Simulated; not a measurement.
# Which axis? Three views of BaWO₄

BaWO₄ in the tetragonal space group I4₁/a; a = 5.606 Å and c = 12.553 Å. The picture shows the structure after relaxing cell and atoms with PBEsol.

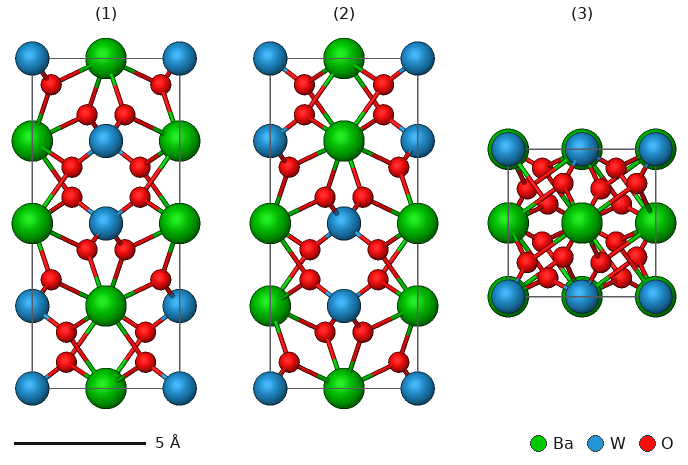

**Which panel looks down c?** Panel (3). Down c the outline of a tetragonal cell is a square, 5.61 Å on a side. The other two show rectangles of 5.61 by 12.55 Å.

Atoms that lie behind one another merge in such a view: the 39 balls drawn show at 31 places down a, 31 places down b and 25 places down c.

Cost of the run (cell relaxation, PBEsol, BaWO4, 12 atoms, k-mesh 6×6×6, cutoff 420 eV): 52 s of wall time on 4 threads of AMD EPYC 7R43 (Zen 3), shared host.
